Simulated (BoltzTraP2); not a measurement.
# GaP: S against the chemical potential

GaP (space group P6₃mc, No. 186), a = 3.799 Å and c = 6.265 Å. Bands from the unnamed code with LDA, interpolated and summed by BoltzTraP2 with a constant relaxation time.

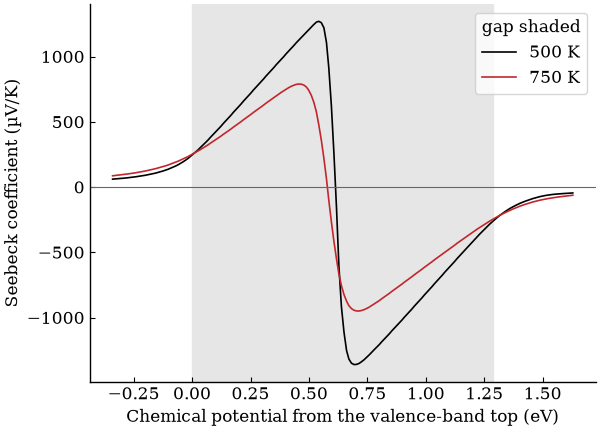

At 500 K S reaches 1270 µV/K on the hole side of the gap and −1361 µV/K on the electron side. It passes through zero at 0.61 eV, where the parts of holes and electrons cancel, close to the middle of the gap. The rule of Goldsmid and Sharp, E_g ≈ 2e|S|T at the largest |S|, gives 1.36 eV; the gap of these bands is 1.29 eV. LDA tends to make gaps too small, and the peaks with them. GaP usually takes another structure.

Unless a measurement is named, the values are calculated.

Measured cost of this study's runs, whether or not they are used above (LDA, GaP, 4 atoms), all on 2 threads of Arm Neoverse V2, shared host:

| program | run | k-mesh | cutoff | dense mesh | wall time |
| --- | --- | --- | --- | --- | --- |
| unnamed code | cell relaxation | 9×9×4 | 420 eV | – | 7.2 s |
| unnamed code | SCF, dense-mesh levels and bands, from a saved state | 9×9×4 | 420 eV | 18×18×10 | 24 s |
| BoltzTraP2 | BoltzTraP2 interpolation and integration | – | – | 18×18×10 | 4.7 s |
